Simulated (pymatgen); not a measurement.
# Er₅Pb₃ with part of its Er replaced by Dy

Er₅Pb₃ in the hexagonal space group P6₃/mcm, with a = 8.998 Å and c = 6.583 Å (computed by DFT). Kinematic patterns for neutrons of 1.5402 Å, with 50 % of the Er atoms replaced at random by Dy. Each pattern is scaled to its strongest line.

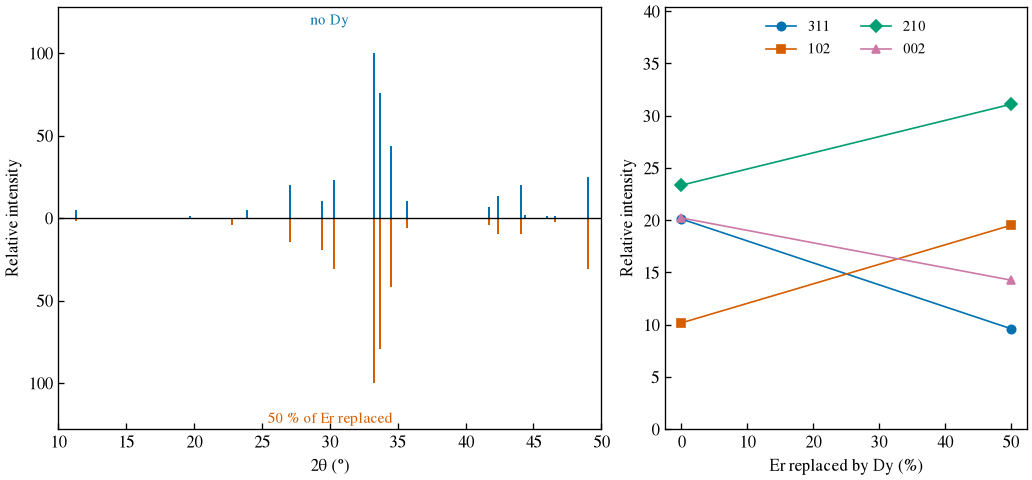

(311) at 44.05° changes most, from 20 % of the strongest line to 10 %. The cell was kept fixed, so the lines stay where they are; in a real solid solution the lattice constants would change too and shift them. The structure is taken as given: this run doesn't tell whether it is the form that the compound takes at room conditions.

What the underlying runs cost (pymatgen, neutron powder pattern, Er5Pb3): 2 runs, 1.2 to 1.3 s each, on 1 thread of Arm Neoverse V2, shared host.
